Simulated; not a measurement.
# One crystal, two programs: phonons of RbBr

RbBr (space group Fm3̄m, No. 225); a = 7.017 Å. All runs use PBE.

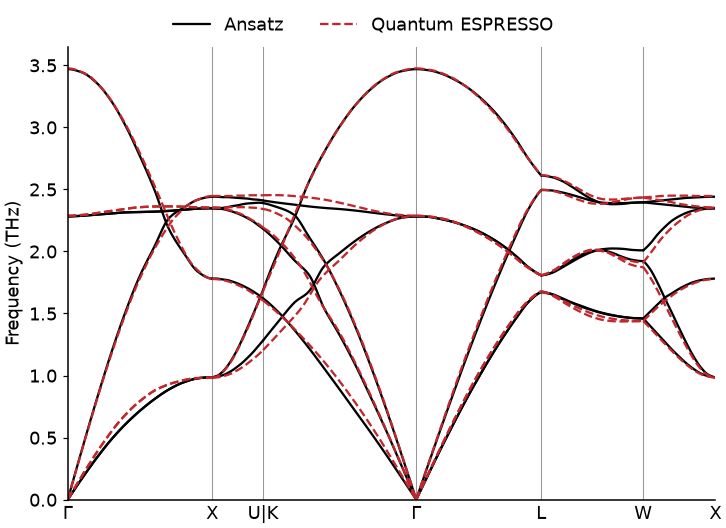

The largest difference at the labelled points that lie on all the meshes is 0.01 THz, at Γ between the unnamed code and Quantum ESPRESSO: 0.2 % of the highest frequency. The largest difference on the whole path is 0.14 THz, between K and Γ, about 20 % of the way from K, where both curves are interpolated. Besides the program, at least the pseudopotentials, the cutoffs, the k-point meshes and the mesh or supercell behind the force constants differ between the runs. At points that aren't on all the meshes interpolation adds differences of its own.

Unless a measurement is named, the values are calculated.

Measured cost (PBE, RbBr), on shared hosts:

| program | run | atoms | k-mesh | cutoff | q-mesh | supercell | hardware | runs | wall time |
| --- | --- | --- | --- | --- | --- | --- | --- | --- | --- |
| unnamed code | DFPT phonons | 2 | 8×8×8 | 420 eV | 4×4×4 | – | 4 threads of Arm Neoverse V2 | 1 | 81 s |

Each time is that of one step. Some steps read the files of earlier runs, which need not all be listed here.

[This study's Quantum ESPRESSO runs used version 7.5.]
